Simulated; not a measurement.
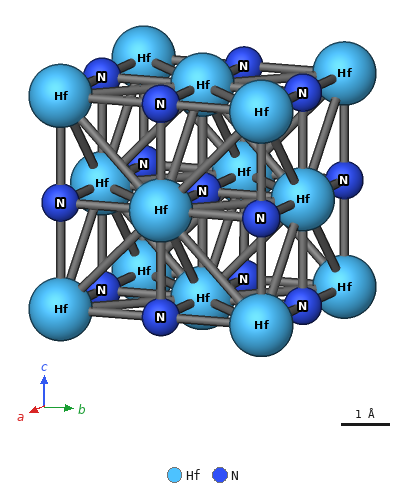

Figure 1. The input geometry (ball-and-stick view of the cell 2 times as large as that of the calculation, set on its symmetry axes, seen slightly off an axis). Near neighbours in the crystal (not all of them lie inside the picture): Hf has 12 Hf at 3.22 Å and 6 N at 2.27 Å; N has 6 Hf at 2.27 Å.

# HfN: single-point calculation

The run: single-point calculation of HfN (Fm-3m, 4 atoms in the cell). Method and program: DFT PBE, scalar-relativistic, plane waves, PAW, no spin polarisation.

The structure derives from an entry of the Crystallography Open Database. It belongs to a series of runs on one base structure; here: the reference on a denser mesh.

**Log**
```
Warning: crystal.symmetry: narrowed to the stabiliser of the k-point mesh — unitary ops 32 → 16; excluded 16 operations that carry a point of the 16×12×24 mesh (shift [0, 0, 0]) off the mesh (the run samples exactly the mesh kpoints.mp_grid names, as under crystal.symmetry.detect: false, and its converged state has the mesh's symmetry, not the crystal's; ε∞, the Born charges and the force constants of a linear response (`dielectric:` by the response, `phonons.method: dfpt`) are averaged over those of the crystal's operations that the state keeps within a tolerance, where `mesh_tensors`, `unaveraged_element` or `gamma_mean_max_change_ev_ang2` stands beside them; a row that `dielectric.field_direction` solves alone is averaged likewise, with nothing beside; a Γ-centred mesh of equal divisions is mapped onto itself by every operation and keeps the whole group, as does a half-shifted one under kpoints.further_shifts: images)
Engine: dft, x86_64-unknown-linux-gnu
Pseudopotentials: kind: paw
Pseudopotential: Hf, paw, valence charge 26, recommended cutoff 420 eV (normal), Hf.paw
Pseudopotential: N, paw, valence charge 5, recommended cutoff 420 eV (normal), N.paw
Functional definition: PBE
  parameter kappa = 0.804
  parameter beta = 0.06672455060314922
  exchange = pbe_x(kappa = kappa, mu = beta*pi^2/3)
  correlation = pbe_c(beta = beta)
Crystal: 4 atoms, lattice volume = 47.030 Å³
Basis set: ecut = 420 eV, 919 PW (Γ), exchange–correlation on 48×64×48 points (8 copies of the dense FFT grid, shifted against one another)
Bands: 38, of which v1, the nominal top of the filled ones, is band 31 counted from 1 (30 counted from 0)
Symmetry: 16 space group operations
k-points: 819 of 4608
Non-local potential: Hf, projectors of the file, l = 0: 3, l = 1: 2, l = 2: 2, l = 3: 3
Non-local potential: N, projectors of the file, l = 0: 2, l = 1: 2, l = 2: 1
PAW form: soft (Blöchl's): semilocal exchange-correlation on the pseudo side does not see the compensation charge
PAW one-centre angular grid: Hf, 590 points (default); XC on 64 Gauss nodes
PAW one-centre angular grid: N, 110 points (default); XC on 64 Gauss nodes
Initial density: superposition of atomic densities (neutral atoms: chi_scale 0, normalization atom), corrected by the library's trained network
Initial wavefunctions: pseudopotential atomic-orbital guess
Functional: x = pbe(κ = 0.804, μ = 0.2195149727645171), c = pbe(β = 0.06672455060314922)
SCF iter   1: F=—  HF=-32217.385682 eV  |F-HF|=—  |Δ(HF+E_count)|=         —  Δρ=5.64e-3  dr2=1.85e-2  ethr=1.77e-3  ⟨swp⟩=4.8  Hψ=97772  notcnv=0  defer=56
preconditioner: auto → Kerker (q_TF=auto, 2.857 Å⁻¹)  [metal: Δε(μ)=0.000 eV  Ē_g=18.231 eV  σ=0.100 eV  W_gap=0.00  n_scr=20 (ndim 8)  ℏωp=41.2 eV  f_vac=0.000  D(μ)=1.06/eV (n_scr^D=6)]
SCF iter   2: F=—  HF=-32217.381300 eV  |F-HF|=—  |Δ(HF+E_count)|=   4.38e-3  Δρ=1.35e-3  dr2=9.13e-4  ethr=2.99e-5  ⟨swp⟩=2.0  Hψ=50301  notcnv=0  defer=158
SCF iter   3: F=—  HF=-32217.381030 eV  |F-HF|=—  |Δ(HF+E_count)|=   2.70e-4  Δρ=7.54e-4  dr2=1.77e-4  ethr=1.47e-6  ⟨swp⟩=2.6  Hψ=51998  notcnv=0  defer=158
SCF iter   4: F=—  HF=-32217.381013 eV  |F-HF|=—  |Δ(HF+E_count)|=   1.71e-5  Δρ=2.93e-4  dr2=1.87e-5  ethr=2.85e-7  ⟨swp⟩=2.0  Hψ=55161  notcnv=0  defer=158
SCF iter   5: F=—  HF=-32217.380902 eV  |F-HF|=—  |Δ(HF+E_count)|=   1.12e-4  Δρ=6.86e-5  dr2=8.68e-7  ethr=3.01e-8  ⟨swp⟩=2.9  Hψ=58524  notcnv=0  defer=158
SCF iter   6: F=—  HF=-32217.380901 eV  |F-HF|=—  |Δ(HF+E_count)|=   3.70e-7  Δρ=1.43e-5  dr2=5.93e-8  ethr=1.61e-10  ⟨swp⟩=9.5  Hψ=164482  notcnv=0
SCF iter   7: F=-32217.380901 eV  HF=-32217.380901 eV  |F-HF|=6.18e-9  |Δ(HF+E_count)|=   1.26e-8  Δρ=3.22e-6  dr2=3.27e-9  ethr=9.56e-11  ⟨swp⟩=4.7  Hψ=114871  notcnv=0
SCF 1 converged in 7 iterations: F = -32217.380901 eV  dr2 = 3.27e-9
  greatest PAW one-centre occupation: 0.998 electrons in one spin orbital (limit 2), on the Hf atom at site 1 (counted from 0), in its partial waves of l = 0
```

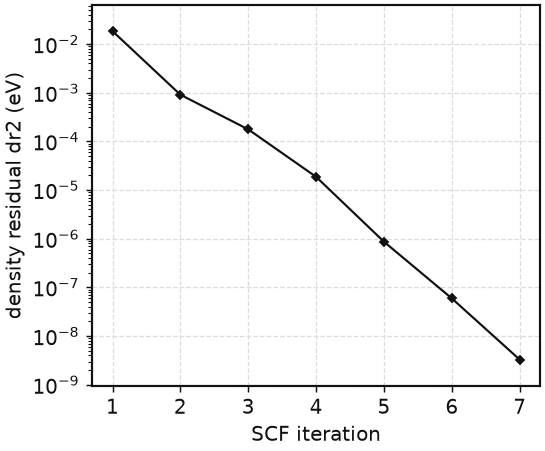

Figure 2. Convergence of the self-consistent field: density residual dr2 against the SCF iteration. The residual falls at every step.

```
SCF converged after 7 iterations
Free energy (F): -32217.380901 eV
Harris-Foulkes:  -32217.380901 eV  (|F-HF|=6.18e-9)
Internal energy: -32217.375608 eV  (E = F + TS)
E sigma→0 (E₀):  -32217.378254 eV
Entropy (-TS):   -0.005294 eV (-1.323 meV/atom)
Fermi energy:    23.434089 eV
--- Per-component energies (eV) ---
  E_band       = 333.304239
  E_kinetic    = 1111.508242
  E_local      = -9550.849185  (includes V_loc(G=0)·N_el)
  E_nonlocal   = -2397.254099
  E_hartree    = 4524.346908
  E_xc         = -722.718511
  E_vxc        = -688.943196  (∫ρ·V_xc dr)
  E_paw        = -14108.867552  (= ΣΔE_a)
  E_vpaw       = 2810.148591  (= ΣTr[D̂ρ^β])
  E_aug_tail   = 0.000194  (compensation charges beyond the density's cutoff)
  E_ewald      = -11073.541604
  E_smearing   = -0.005294  (= −TS)
  E_closure    = 0.000000  (closes the sum)
  Σ components = -32217.380901   (vs F -32217.380901, Δ=0.00e0)
--- Forces (eV/Å), atoms counted from 1 ---
  atom   1  Hf     0.00000000    -0.00000000     0.00000000
  atom   2  Hf     0.00000000    -0.00000000    -0.00000000
  atom   3  N     -0.00000000     0.00000000     0.00000000
  atom   4  N     -0.00000000     0.00000000    -0.00000000
  max |Σ_I F_I| component: 2.52e-29 eV/Å
--- Stress (GPa, compression-positive) ---
        0.023225       0.000000       0.000000
        0.000000      -0.211140       0.000000
        0.000000       0.000000       0.154818
  P = ⅓ Tr σ = -0.0110 GPa (-0.110 kbar)
--- Band table (eV; the first three rows and the last of 819) ---
  k-point 0: bands = ["-39.3837", "-39.3098", "-8.5371", "-8.0851", "-8.0847", "-7.7968", "-7.7966", "-7.7962", "6.0041", "7.0729", "10.6736", "10.6738", "10.6738", "10.7031", "10.7182", "10.7183", "10.7302", "10.7531", "10.7583", "10.7584", "10.7758", "10.7964", "10.7965", "10.7966", "17.9722", "19.6782", "19.7720", "19.7720", "20.4866", "20.4867", "20.4868", "23.0630", "23.0631", "23.0632", "24.9907", "25.3259", "25.3261", "27.4008"]
  k-point 1: bands = ["-39.3831", "-39.3098", "-8.5334", "-8.0920", "-8.0828", "-7.8065", "-7.7993", "-7.7967", "6.0293", "7.0898", "10.6742", "10.6742", "10.6749", "10.7036", "10.7182", "10.7191", "10.7303", "10.7531", "10.7585", "10.7592", "10.7758", "10.7956", "10.7960", "10.7963", "17.9681", "19.3244", "19.7192", "20.1200", "20.3422", "20.3979", "20.4432", "23.0822", "23.0838", "23.1463", "25.0721", "25.3868", "25.4542", "27.4907"]
  k-point 2: bands = ["-39.3812", "-39.3098", "-8.5222", "-8.1135", "-8.0762", "-7.8369", "-7.8068", "-7.7973", "6.1038", "7.1396", "10.6756", "10.6761", "10.6781", "10.7052", "10.7179", "10.7215", "10.7307", "10.7529", "10.7589", "10.7619", "10.7758", "10.7929", "10.7945", "10.7960", "17.9562", "18.9105", "19.5704", "19.9686", "20.1582", "20.3185", "20.5238", "23.1399", "23.1436", "23.3616", "25.2148", "25.6428", "25.8106", "27.7505"]
  k-point 818: bands = ["-39.3097", "-39.3097", "-8.3146", "-8.3146", "-8.3142", "-8.3142", "-8.1188", "-8.1188", "7.6137", "7.6137", "10.7213", "10.7213", "10.7313", "10.7313", "10.7314", "10.7314", "10.7531", "10.7531", "10.7531", "10.7531", "10.7756", "10.7756", "10.8162", "10.8162", "17.3521", "17.3521", "17.9527", "17.9527", "17.9528", "17.9528", "24.5192", "24.5192", "24.5194", "24.5194", "28.7436", "28.7436", "28.7927", "28.7927"]
```

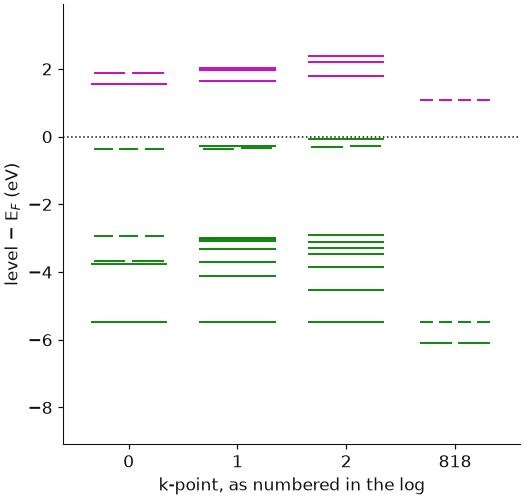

Figure 3. Kohn–Sham levels near the Fermi level (dotted) at the few k-points that the log prints; levels within 0.02 eV of each other stand side by side. The system is metallic on the full mesh.

The run was set up as follows.

**Input file**
```yaml
crystal:
  lattice:
    - [3.2157737866, 0.0, 0.0]
    - [0.0, 4.5477909025, 0.0]
    - [0.0, 0.0, 3.2157737866]
  atoms:
    - { symbol: Hf, position: [0.0, 0.0, 0.0] }
    - { symbol: Hf, position: [0.5, 0.5, 0.5] }
    - { symbol: "N", position: [0.0, 0.5, 0.0] }
    - { symbol: "N", position: [0.5, 0.0, 0.5] }
basis:
  ecutwfc: 420
kpoints:
  mp_grid: { grid: [16, 12, 24] }
hamiltonian:
  xc: pbe
scf:
  occupations: { method: gaussian, width: 0.1 }
output:
  forces: true
  stress: true
  eigenvalues: true
```

Launch command:
```bash
dft run input.yaml --threads 2 --pin off --max-ram 5120MiB --backend cpu --events-out ev --progress --plain --runs-dir out
```

**Key numbers**

- outcome: converged
- space group (tolerance 0.01 Å): Fm-3m (225)
- electrons treated: 62
- free energy: −32217.3809 eV
- Fermi energy: 23.434 eV
- gap on the k-point mesh: none (metallic)
- pressure: −0.01 GPa
- largest force (length of the vector): under 0.001 eV/Å
- hardware: 2 threads of Intel Xeon (Sapphire Rapids), 32 GiB of memory available, shared host
- wall time: 25 s (CPU time 49 s)
- peak memory: 1.2 GiB

The program warns: the k-point mesh lowers the symmetry that the run can use. Spin–orbit coupling is left out, which matters for Hf.
